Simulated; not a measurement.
The calculation's input:

```
crystal:
  lattice:
    - [0.0, 2.03, 2.03]
    - [2.03, 0.0, 2.03]
    - [2.03, 2.03, 0.0]
  atoms:
    - { symbol: W, position: [0.0, 0.0, 0.0] }
hamiltonian:
  xc: pbe
  pseudopotentials: { kind: paw }
kpoints:
  mp_grid: { grid: [11, 11, 11] }
  band_path:
    path:
      - [[0.0, 0.0, 0.0], [0.5, 0.0, 0.5], [0.5, 0.25, 0.75], [0.375, 0.375, 0.75], [0.0, 0.0, 0.0], [0.5, 0.5, 0.5], [0.625, 0.25, 0.625], [0.5, 0.25, 0.75], [0.5, 0.5, 0.5], [0.375, 0.375, 0.75]]
      - [[0.625, 0.25, 0.625], [0.5, 0.0, 0.5]]
    npoints: 14
scf:
  occupations: { method: fermi_dirac, width: 0.05 }
  n_extra_bands: 6
output:
  forces: true
  stress: true
  eigenvalues: true
  fatbands: false
  write_density: true
  write_potential: true
  elf: true
  volumetric_format: npy
```

Launched as:

```sh
dft run input.yaml --threads 2 --pin off --max-ram 5632MiB --backend cpu --events-out ev --progress --plain --runs-dir out
```

Below, planes, directions and counts refer to the conventional cell (a = 4.06 Å, b = 4.06 Å, c = 4.06 Å, α = 90.00°, β = 90.00°, γ = 90.00°).

Space group Fm-3m; computed pressure about −5 GPa in this cell.

Method: Kohn-Sham DFT of a periodic cell, PBE, built-in PAW.

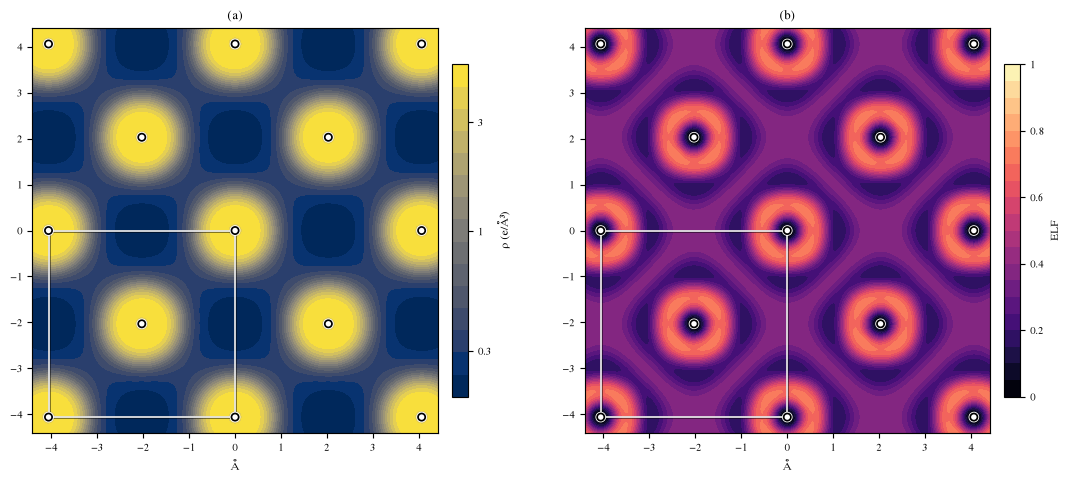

W. (a) valence charge density (pseudo); (b) ELF on the (100) plane of the conventional cell. Circles mark the nuclei in the plane (W).

In a PAW calculation such maps are meaningful between the atoms, not at the nuclei.

**Interpret the plot.**

- The plane passes through W nuclei.
- W–W (2.87 Å): the density is about 0.34 e/Å³ at the midpoint; the ELF is about 0.35 at the midpoint.
- Between the atoms the lowest density in this plane is 0.19 e/Å³.
- The features right at W lie inside the PAW spheres, where the map follows smoothed inner orbitals and isn't to be read closely.

**Does the calculation give a band gap?**

It is gapless in this calculation (a metal or semimetal).

The PBE band structure behind this took 1 s of wall time on 2 threads of Arm Neoverse V1, with a peak memory of 0.26 GiB. The host was shared, and the program was a development build.
